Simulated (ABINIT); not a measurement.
# Excitons of GeS (Pnma): kernels and approximations, part 2 of 4

Aim: the absorption spectrum of GeS (Pnma) with electron-hole interaction, and what each part of the kernel does.

ABINIT 10.8.3; PBE and many-body steps on it, plane waves. Known limits of the many-body steps: not at the basis limit; no spin-orbit coupling; coarse k mesh; bindings not settled in the k mesh.

So far. Step 4 (Self-energy, 1×4×4 mesh, 228 bands, screening to 130.6 …): The gap on the mesh goes from 1.13 eV to 1.69 eV, a correction of +0.56 eV. Step 5 (Excitons): The lowest state lies at 1.481 eV, 0.209 eV under the direct gap.

### 6. Model screening

Level of this step: Bethe-Salpeter equation on PBE with a scissors shift, plane waves, norm-conserving pseudopotentials (ABINIT).

File run.abi:

```
acell 3*1.0 Angstrom
rprim 
  10.481000000000 0.000000000000 0.000000000000
  0.000000000000 3.646000000000 0.000000000000
  0.000000000000 0.000000000000 4.299000000000
ntypat 2
znucl 32 16
natom 8
typat 1 1 1 1 2 2 2 2
xred 
  0.122100000000 0.250000000000 0.127700000000
  0.377900000000 0.750000000000 0.627700000000
  0.622100000000 0.250000000000 0.372300000000
  0.877900000000 0.750000000000 0.872300000000
  0.849500000000 0.250000000000 0.502300000000
  0.650500000000 0.750000000000 0.002300000000
  0.349500000000 0.250000000000 0.997700000000
  0.150500000000 0.750000000000 0.497700000000
pp_dirpath "pseudos"
pseudos "Ge.upf, S.upf"
ecut 56
ngkpt 1 4 4
nshiftk 1
shiftk 0 0 0
kptopt 1
chksymbreak 0
istwfk *1
occopt 1
irdwfk 1
optdriver 99
bs_calctype 1
mbpt_sciss 0.559 eV
bs_loband 55
nband 57
bs_exchange_term 1
bs_coulomb_term 21
bs_coupling 0
bs_algorithm 1
bs_freq_mesh 0 5 0.05 eV
zcut 0.1 eV
ecuteps 3
ecutwfn 28
inclvkb 2
mdf_epsinf 11.84
irdden 1
indata_prefix "in"
outdata_prefix "out"
tmpdata_prefix "tmp"
```

Run with:

```console
$ OMP_NUM_THREADS=1 mpirun -n 8 abinit run.abi > log
```

Numbers of over 12 decimals in the logs are rounded to 6 here.

What it wrote:

```text
.Version 10.8.3 of ABINIT. v10.8.2 released Aug 2026.

 Symmetries : space group Pn m a (# 62); Bravais oP (primitive ortho.)
[... echo of the input left out ...]
== DATASET  1 ==================================================================
-   mpi_nproc: 8, omp_nthreads: 1 (-1 if OMP is not activated)

--- !DatasetInfo
iteration_state: {dtset: 1, }
dimensions: {natom: 8, nkpt: 9, mband: 57, nsppol: 1, nspinor: 1, nspden: 1, mpw: 7876, }
cutoff_energies: {ecut:  28.0, pawecutdg:  -1.0, }
electrons: {nelect:   1.12000000E+02, charge:   0.00000000E+00, occopt:   1.00000000E+00, tsmear:   1.00000000E-02, }

 Exciton: Calculation of dielectric properties by solving the Bethe-Salpeter equation
 in frequency domain and reciprocal space on a transitions basis set.
 Based on a program developed by L. Reining, V. Olevano, F. Sottile,
 S. Albrecht, and G. Onida. Incorporated in ABINIT by M. Giantomassi.

.Using double precision arithmetic ; gwpc =  8

[... cell and pseudopotentials left out ...]
--------------------------------------------------------------------------------

 ==== K-mesh for the wavefunctions ====
 Number of points in the irreducible wedge :     9
[... list of points left out ...]
 Together with  8 symmetry operations and time-reversal symmetry
 yields    16 points in the full Brillouin Zone.

 ==== Q-mesh for the screening function ====
 Number of points in the irreducible wedge :     9
[... list of points left out ...]
 Together with  8 symmetry operations and time-reversal symmetry
 yields    16 points in the full Brillouin Zone.

 vcoul_init : cutoff-mode = AUXILIARY_FUNCTION
 q-points for optical limit:   1
     1)      0.000010    0.000020    0.000030
 setmesh: FFT mesh size selected  =    72x   30x   32
          total number of points  =        69120
[...]
q = (  0.000000  0.000000  1.292964) [r.l.u.]
 Number of electrons calculated from density =  111.4867; Expected =  112.0000
 average of density, n =  0.100563
 r_s =    1.3340
 omega_plasma =   30.5897 [eV]

. Writing resonant excitonic Hamiltonian on file out_BSR; file size=   0.00 [Gb].
 Direct diagonalization of the resonant excitonic Hamiltonian, Matrix size= 32
. Using LAPACK sequential version.
 Excitonic eigenvalues in eV up to n=   32
   1.48673   1.97511   1.97542   2.14628   2.17737   2.24340   2.25629   2.31319
   2.32705   2.34109   2.40066   2.40248   2.40343   2.49105   2.53859   2.55187
   2.64002   2.65181   2.67123   2.67243   2.95794   2.95902   2.96236   2.97281
   3.06627   3.09722   3.11058   3.11420   3.13168   3.23738   4.88687   4.88801

 First excitonic eigenvalue=    1.49 [eV]
 Last  excitonic eigenvalue=    4.89 [eV]

 GW  direct gap       1.69  0.00 [eV]
 EXC direct gap       1.49  0.00 [eV]
 EXC binding energy   0.20  0.00 [eV]

 Excitonic eigenvalues up to the GW energy gap [eV]
  1 (  1.49  0.00)

 Macroscopic dielectric function:
 omega [eV] <KS_RPA_nlf>  <GW_RPA_nlf>  <BSE>
   0.0000   4.5295   0.0000   3.7772   0.0000   3.9919   0.0000
   0.0500   4.5317   0.0089   3.7782   0.0041   3.9932   0.0052
   0.1000   4.5383   0.0178   3.7812   0.0082   3.9971   0.0105
[...]
0.4000   4.6763   0.0780   3.8442   0.0347   4.0776   0.0446
   0.4500   4.7177   0.0902   3.8626   0.0395   4.1013   0.0511

 Writing KS-RPA macroscopic dielectric function without local fields to file: out_RPA_NLF_MDF
 Writing GW-RPA macroscopic dielectric function without local fields to file: out_GW_NLF_MDF
 Writing EXC Macroscopic dielectric function to file: out_EXC_MDF

== END DATASET(S) ==============================================================
================================================================================

 -outvars: echo values of variables after computation  --------
           etotal      0.0000000000E+00
            nband          57
             nkpt           9
          spgroup          62
 [... the other variables as echoed above ...]

 Calculation completed.
```

Elapsed: 11 s, on 8 MPI ranks of Arm Neoverse V2, shared host; peak memory 2.2 GiB.

Numbers from this step:

| Item | Value |
| --- | --- |
| direct gap of the transition levels | 1.690 eV |
| transitions in the window | 32 |
| first strong exciton (over a fiftieth of the strongest listed) | 1.487 eV |
| lowest state | 1.487 eV |
| binding of the lowest state below the direct gap | 0.2033 eV |
| Coulomb term of one mesh cell | 0.2504 eV |

The binding is 0.81 times the screened Coulomb term of one mesh cell (0.25 eV), so it is not shown settled.

The lowest state lies at 1.487 eV, 0.203 eV under the direct gap.

### 7. Empty states on the mesh, 2×4×4 mesh, 70 bands

This step: DFT, PBE, plane waves, norm-conserving pseudopotentials.

run.abi, as its differences from that of step 6:

```diff
@@ -21,3 +21,3 @@
 ecut 56
-ngkpt 1 4 4
+ngkpt 2 4 4
 nshiftk 1
@@ -26,21 +26,10 @@
 chksymbreak 0
+iscf -2
+irdden 1
 istwfk *1
-occopt 1
-irdwfk 1
-optdriver 99
-bs_calctype 1
-mbpt_sciss 0.559 eV
-bs_loband 55
-nband 57
-bs_exchange_term 1
-bs_coulomb_term 21
-bs_coupling 0
-bs_algorithm 1
-bs_freq_mesh 0 5 0.05 eV
-zcut 0.1 eV
-ecuteps 3
-ecutwfn 28
-inclvkb 2
-mdf_epsinf 11.84
-irdden 1
+nband 70
+nbdbuf 6
+tolwfr 1e-09
+nstep 60
+prtvol 0
 indata_prefix "in"
```

What it wrote:

```text
.Version 10.8.3 of ABINIT. v10.8.2 released Aug 2026.

 Symmetries : space group Pn m a (# 62); Bravais oP (primitive ortho.)
[... echo of the input left out ...]
== DATASET  1 ==================================================================
-   mpi_nproc: 8, omp_nthreads: 1 (-1 if OMP is not activated)

--- !DatasetInfo
iteration_state: {dtset: 1, }
dimensions: {natom: 8, nkpt: 18, mband: 70, nsppol: 1, nspinor: 1, nspden: 1, mpw: 22228, }
cutoff_energies: {ecut:  56.0, pawecutdg:  -1.0, }
[...]
0.07115    0.08517    0.11823    0.12356    0.13827    0.16813    0.16843    0.19930
   0.24085    0.29428    0.30193    0.31183    0.31564    0.32459    0.34494    0.37287
   0.40147    0.42485    0.42883    0.43999    0.44894    0.48734
 prteigrs : prtvol=0 or 1, do not print more k-points.

== END DATASET(S) ==============================================================
================================================================================

 -outvars: echo values of variables after computation  --------
            nband          70
             nkpt          18
          spgroup          62
 [... the other variables as echoed above ...]

 Calculation completed.
```

It took 2.1 min on 8 MPI ranks; peak memory 1.3 GiB; 17 min of CPU time.

Numbers from this step:

```yaml
gap: 1.131 eV
k_of_the_valence_top: 0, 0, 0
k_of_the_conduction_bottom: 0, 0, 0
least_direct_gap: 1.131 eV
k_points_computed: 18
lowest_point_of_the_top_converged_band_above_the_valence_top: 2.666 eV
```

On this mesh the gap is 1.131 eV.

### 8. k mesh (2×4×4)

This step: Bethe-Salpeter equation on PBE with a scissors shift, plane waves, norm-conserving pseudopotentials.

run.abi, as its differences from that of step 7:

```diff
@@ -26,10 +26,21 @@
 chksymbreak 0
-iscf -2
+istwfk *1
+occopt 1
+irdwfk 1
+optdriver 99
+bs_calctype 1
+mbpt_sciss 0.559 eV
+bs_loband 55
+nband 57
+bs_exchange_term 1
+bs_coulomb_term 21
+bs_coupling 0
+bs_algorithm 1
+bs_freq_mesh 0 5 0.05 eV
+zcut 0.1 eV
+ecuteps 3
+ecutwfn 28
+inclvkb 2
+mdf_epsinf 11.84
 irdden 1
-istwfk *1
-nband 70
-nbdbuf 6
-tolwfr 1e-09
-nstep 60
-prtvol 0
 indata_prefix "in"
```

What it wrote:

```text
.Version 10.8.3 of ABINIT. v10.8.2 released Aug 2026.

 Symmetries : space group Pn m a (# 62); Bravais oP (primitive ortho.)
[... echo of the input left out ...]
== DATASET  1 ==================================================================
-   mpi_nproc: 8, omp_nthreads: 1 (-1 if OMP is not activated)

--- !DatasetInfo
iteration_state: {dtset: 1, }
dimensions: {natom: 8, nkpt: 18, mband: 57, nsppol: 1, nspinor: 1, nspden: 1, mpw: 7876, }
cutoff_energies: {ecut:  28.0, pawecutdg:  -1.0, }
electrons: {nelect:   1.12000000E+02, charge:   0.00000000E+00, occopt:   1.00000000E+00, tsmear:   1.00000000E-02, }

 Exciton: Calculation of dielectric properties by solving the Bethe-Salpeter equation
 in frequency domain and reciprocal space on a transitions basis set.
 Based on a program developed by L. Reining, V. Olevano, F. Sottile,
 S. Albrecht, and G. Onida. Incorporated in ABINIT by M. Giantomassi.

.Using double precision arithmetic ; gwpc =  8

[... cell and pseudopotentials left out ...]
--------------------------------------------------------------------------------

 ==== K-mesh for the wavefunctions ====
 Number of points in the irreducible wedge :    18
[... list of points left out ...]
 Together with  8 symmetry operations and time-reversal symmetry
 yields    32 points in the full Brillouin Zone.

 ==== Q-mesh for the screening function ====
 Number of points in the irreducible wedge :    18
[... list of points left out ...]
 Together with  8 symmetry operations and time-reversal symmetry
 yields    32 points in the full Brillouin Zone.

 vcoul_init : cutoff-mode = AUXILIARY_FUNCTION
 q-points for optical limit:   1
     1)      0.000010    0.000020    0.000030
 setmesh: FFT mesh size selected  =    72x   30x   32
[...]
q = (  0.000000  0.000000  1.292964) [r.l.u.]
 Number of electrons calculated from density =  111.4867; Expected =  112.0000
 average of density, n =  0.100563
 r_s =    1.3340
 omega_plasma =   30.5897 [eV]

. Writing resonant excitonic Hamiltonian on file out_BSR; file size=   0.00 [Gb].
 Direct diagonalization of the resonant excitonic Hamiltonian, Matrix size= 64
. Using LAPACK sequential version.
 Excitonic eigenvalues in eV up to n=   32
   1.52539   2.01096   2.01126   2.18300   2.19710   2.28333   2.28981   2.32004
   2.34560   2.35081   2.36092   2.36590   2.43860   2.43921   2.44006   2.49512
   2.52909   2.56033   2.68175   2.68770   2.69419   2.69687   2.70628   2.70764
   2.71984   2.77700   2.99691   2.99720   2.99967   3.00638   3.07438   3.10818

 First excitonic eigenvalue=    1.53 [eV]
 Last  excitonic eigenvalue=    4.93 [eV]

 GW  direct gap       1.69  0.00 [eV]
 EXC direct gap       1.53  0.00 [eV]
 EXC binding energy   0.16  0.00 [eV]

 Excitonic eigenvalues up to the GW energy gap [eV]
  1 (  1.53  0.00)

 Macroscopic dielectric function:
 omega [eV] <KS_RPA_nlf>  <GW_RPA_nlf>  <BSE>
   0.0000   3.2714   0.0000   2.8048   0.0000   2.9129   0.0000
   0.0500   3.2727   0.0053   2.8054   0.0025   2.9136   0.0030
   0.1000   3.2766   0.0106   2.8073   0.0050   2.9159   0.0061
[...]
0.4000   3.3584   0.0461   2.8454   0.0210   2.9622   0.0256
   0.4500   3.3828   0.0532   2.8565   0.0239   2.9758   0.0293

 Writing KS-RPA macroscopic dielectric function without local fields to file: out_RPA_NLF_MDF
 Writing GW-RPA macroscopic dielectric function without local fields to file: out_GW_NLF_MDF
 Writing EXC Macroscopic dielectric function to file: out_EXC_MDF

== END DATASET(S) ==============================================================
================================================================================

 -outvars: echo values of variables after computation  --------
           etotal      0.0000000000E+00
            nband          57
             nkpt          18
          spgroup          62
 [... the other variables as echoed above ...]

 Calculation completed.
```

It took 20 s on 8 MPI ranks; peak memory 3.8 GiB.

Numbers from this step:

```
direct gap of the transition levels                            : 1.690 eV
transitions in the window                                      : 64
first strong exciton (over a fiftieth of the strongest listed) : 1.525 eV
lowest state                                                   : 1.525 eV
binding of the lowest state below the direct gap               : 0.1646 eV
Coulomb term of one mesh cell                                  : 0.1987 eV
```

The binding is 0.83 times the screened Coulomb term of one mesh cell (0.20 eV), so it is not shown settled.

The lowest state lies at 1.525 eV, 0.165 eV under the direct gap.

The window of bands is narrower than in the first exciton run, so this row is not like for like with it.

### 9. Empty states on the mesh, 2×6×4 mesh, 70 bands

This step: DFT, PBE, plane waves, norm-conserving pseudopotentials.

run.abi, as its differences from that of step 8:

```diff
@@ -21,3 +21,3 @@
 ecut 56
-ngkpt 2 4 4
+ngkpt 2 6 4
 nshiftk 1
@@ -26,21 +26,10 @@
 chksymbreak 0
+iscf -2
+irdden 1
 istwfk *1
-occopt 1
-irdwfk 1
-optdriver 99
-bs_calctype 1
-mbpt_sciss 0.559 eV
-bs_loband 55
-nband 57
-bs_exchange_term 1
-bs_coulomb_term 21
-bs_coupling 0
-bs_algorithm 1
-bs_freq_mesh 0 5 0.05 eV
-zcut 0.1 eV
-ecuteps 3
-ecutwfn 28
-inclvkb 2
-mdf_epsinf 11.84
-irdden 1
+nband 70
+nbdbuf 6
+tolwfr 1e-09
+nstep 60
+prtvol 0
 indata_prefix "in"
```

What it wrote:

```text
.Version 10.8.3 of ABINIT. v10.8.2 released Aug 2026.

 Symmetries : space group Pn m a (# 62); Bravais oP (primitive ortho.)
[... echo of the input left out ...]
== DATASET  1 ==================================================================
-   mpi_nproc: 8, omp_nthreads: 1 (-1 if OMP is not activated)

--- !DatasetInfo
iteration_state: {dtset: 1, }
dimensions: {natom: 8, nkpt: 24, mband: 70, nsppol: 1, nspinor: 1, nspden: 1, mpw: 22228, }
cutoff_energies: {ecut:  56.0, pawecutdg:  -1.0, }
[...]
0.07115    0.08517    0.11823    0.12356    0.13827    0.16813    0.16843    0.19930
   0.24085    0.29428    0.30193    0.31183    0.31564    0.32459    0.34494    0.37287
   0.40147    0.42485    0.42883    0.43999    0.44894    0.48734
 prteigrs : prtvol=0 or 1, do not print more k-points.

== END DATASET(S) ==============================================================
================================================================================

 -outvars: echo values of variables after computation  --------
            nband          70
             nkpt          24
          spgroup          62
 [... the other variables as echoed above ...]

 Calculation completed.
```

Elapsed: 2.1 min, on 8 MPI ranks; peak memory 1.5 GiB; 17 min of CPU time.

Numbers from this step:

```
gap                                                           : 1.131 eV
k of the valence top                                          : 0, 0, 0
k of the conduction bottom                                    : 0, 0, 0
least direct gap                                              : 1.131 eV
k points computed                                             : 24
lowest point of the top converged band, above the valence top : 2.666 eV
```

On this mesh the gap is 1.131 eV.

### 10. k mesh (2×6×4)

This step: Bethe-Salpeter equation on PBE with a scissors shift, plane waves, norm-conserving pseudopotentials.

run.abi, as its differences from that of step 9:

```diff
@@ -26,10 +26,21 @@
 chksymbreak 0
-iscf -2
+istwfk *1
+occopt 1
+irdwfk 1
+optdriver 99
+bs_calctype 1
+mbpt_sciss 0.559 eV
+bs_loband 55
+nband 57
+bs_exchange_term 1
+bs_coulomb_term 21
+bs_coupling 0
+bs_algorithm 1
+bs_freq_mesh 0 5 0.05 eV
+zcut 0.1 eV
+ecuteps 3
+ecutwfn 28
+inclvkb 2
+mdf_epsinf 11.84
 irdden 1
-istwfk *1
-nband 70
-nbdbuf 6
-tolwfr 1e-09
-nstep 60
-prtvol 0
 indata_prefix "in"
```

What it wrote:

```text
.Version 10.8.3 of ABINIT. v10.8.2 released Aug 2026.

 Symmetries : space group Pn m a (# 62); Bravais oP (primitive ortho.)
[... echo of the input left out ...]
== DATASET  1 ==================================================================
-   mpi_nproc: 8, omp_nthreads: 1 (-1 if OMP is not activated)

--- !DatasetInfo
iteration_state: {dtset: 1, }
dimensions: {natom: 8, nkpt: 24, mband: 57, nsppol: 1, nspinor: 1, nspden: 1, mpw: 7876, }
cutoff_energies: {ecut:  28.0, pawecutdg:  -1.0, }
[...]
Writing KS-RPA macroscopic dielectric function without local fields to file: out_RPA_NLF_MDF
 Writing GW-RPA macroscopic dielectric function without local fields to file: out_GW_NLF_MDF
 Writing EXC Macroscopic dielectric function to file: out_EXC_MDF

== END DATASET(S) ==============================================================
================================================================================

 -outvars: echo values of variables after computation  --------
           etotal      0.0000000000E+00
            nband          57
             nkpt          24
          spgroup          62
 [... the other variables as echoed above ...]

 Calculation completed.
```

It took 25 s on 8 MPI ranks; peak memory 4.9 GiB; 3.3 min of CPU time.

This step gave:

```
direct gap of the transition levels                            : 1.690 eV
transitions in the window                                      : 96
first strong exciton (over a fiftieth of the strongest listed) : 1.984 eV
lowest state                                                   : 1.533 eV
binding of the lowest state below the direct gap               : 0.1566 eV
Coulomb term of one mesh cell                                  : 0.1736 eV
```

The binding is 0.90 times the screened Coulomb term of one mesh cell (0.17 eV), so it is not shown settled.

The lowest state lies at 1.533 eV, 0.157 eV under the direct gap.

The ε₂ has structure finer than the step of the table below, so its rows give means over 0.25 eV, whole bins alone (the curve runs from 0 to 5 eV). Peaks (eV: height): BSE 2.250: 8.97, 2.600: 9.17; no electron-hole interaction 2.750: 9.57; Kohn-Sham, no shift 2.200: 9.59.

Mean over the three Cartesian directions of q; broadening 0.1 eV; transition window only. Limits: finite bands, cutoff and mesh; no spin-orbit coupling; exciton not shown settled in the k mesh. Table of ε₂ by photon energy; means over each step:

```csv
photon energy (eV),BSE,no electron-hole interaction,"Kohn-Sham, no shift"
0.25,0.0224,0.0183,0.0389
0.50,0.0479,0.0388,0.0866
0.75,0.0813,0.0645,0.159
1.00,0.132,0.101,0.312
1.25,0.224,0.159,0.648
1.50,0.451,0.278,2.38
1.75,1.04,0.552,6.45
2.00,4.09,1.68,8.41
2.25,7.74,5.41,8.73
2.50,8.42,8.21,4.89
2.75,7.11,9.19,2.90
3.00,3.91,5.71,3.04
3.25,2.92,3.10,1.96
3.50,2.71,3.10,1.07
3.75,1.76,2.18,0.508
4.00,0.885,1.29,0.325
4.25,0.356,0.648,0.681
4.50,0.432,0.310,0.374
4.75,0.595,0.636,0.142
```

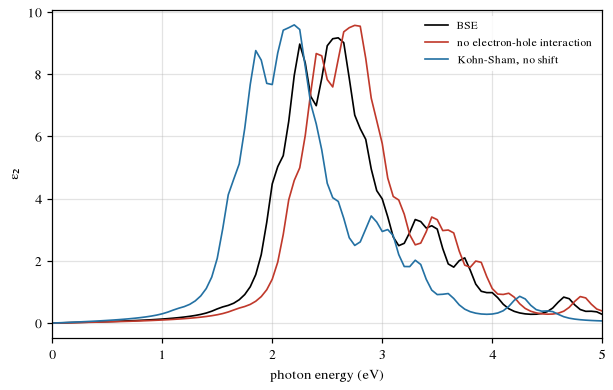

ε₂, plotted against photon energy.

The window of bands is narrower than in the first exciton run, so this row is not like for like with it.

### 11. Empty states on the mesh, 4×6×6 mesh, 70 bands

This step: DFT, PBE, plane waves, norm-conserving pseudopotentials.

run.abi, as its differences from that of step 10:

```diff
@@ -21,3 +21,3 @@
 ecut 56
-ngkpt 2 6 4
+ngkpt 4 6 6
 nshiftk 1
@@ -26,21 +26,10 @@
 chksymbreak 0
+iscf -2
+irdden 1
 istwfk *1
-occopt 1
-irdwfk 1
-optdriver 99
-bs_calctype 1
-mbpt_sciss 0.559 eV
-bs_loband 55
-nband 57
-bs_exchange_term 1
-bs_coulomb_term 21
-bs_coupling 0
-bs_algorithm 1
-bs_freq_mesh 0 5 0.05 eV
-zcut 0.1 eV
-ecuteps 3
-ecutwfn 28
-inclvkb 2
-mdf_epsinf 11.84
-irdden 1
+nband 70
+nbdbuf 6
+tolwfr 1e-09
+nstep 60
+prtvol 0
 indata_prefix "in"
```

What it wrote:

```text
.Version 10.8.3 of ABINIT. v10.8.2 released Aug 2026.

 Symmetries : space group Pn m a (# 62); Bravais oP (primitive ortho.)
[... echo of the input left out ...]
== DATASET  1 ==================================================================
-   mpi_nproc: 8, omp_nthreads: 1 (-1 if OMP is not activated)

--- !DatasetInfo
iteration_state: {dtset: 1, }
dimensions: {natom: 8, nkpt: 48, mband: 70, nsppol: 1, nspinor: 1, nspden: 1, mpw: 22236, }
cutoff_energies: {ecut:  56.0, pawecutdg:  -1.0, }
[...]
0.07115    0.08517    0.11823    0.12356    0.13827    0.16813    0.16843    0.19930
   0.24085    0.29428    0.30193    0.31183    0.31564    0.32459    0.34494    0.37287
   0.40147    0.42485    0.42883    0.43999    0.44894    0.48734
 prteigrs : prtvol=0 or 1, do not print more k-points.

== END DATASET(S) ==============================================================
================================================================================

 -outvars: echo values of variables after computation  --------
            nband          70
             nkpt          48
          spgroup          62
 [... the other variables as echoed above ...]

 Calculation completed.
```

It took 4.1 min on 8 MPI ranks; peak memory 2.1 GiB.

This step gave:

- gap: 1.131 eV
- k of the valence top: 0, 0, 0
- k of the conduction bottom: 0, 0, 0
- least direct gap: 1.131 eV
- k points computed: 48
- lowest point of the top converged band, above the valence top: 2.666 eV

On this mesh the gap is 1.131 eV.

(Part 2 of 4 ends here.)

[Paths, hosts, dates, memory and timing lines, banners, echoed tables and standing remarks are left out of the program output.]

[Logs are printed without paths, hosts, clocks, repeated set-up lines and the standing remarks that a program may print on its own settings, such as how far it seeks lower states.]

[Runs of the session that timed out or met a known fault of the program may be left out.]

[Hosts, paths, dates, database ids (printed as entryN), source tags and the programs' standing remarks are cut or masked in the printed files.]

[G0W0 gaps are taken among the corrected bands and points alone; a level outside them can change the order at an edge.]

[Where the unnamed code stands beside ABINIT at settings called matched, ABINIT's density can come from a denser mesh and the files from another edition; pairs whose starting gaps differed by over 0.03 eV were left out, so agreement reads better than it is.]
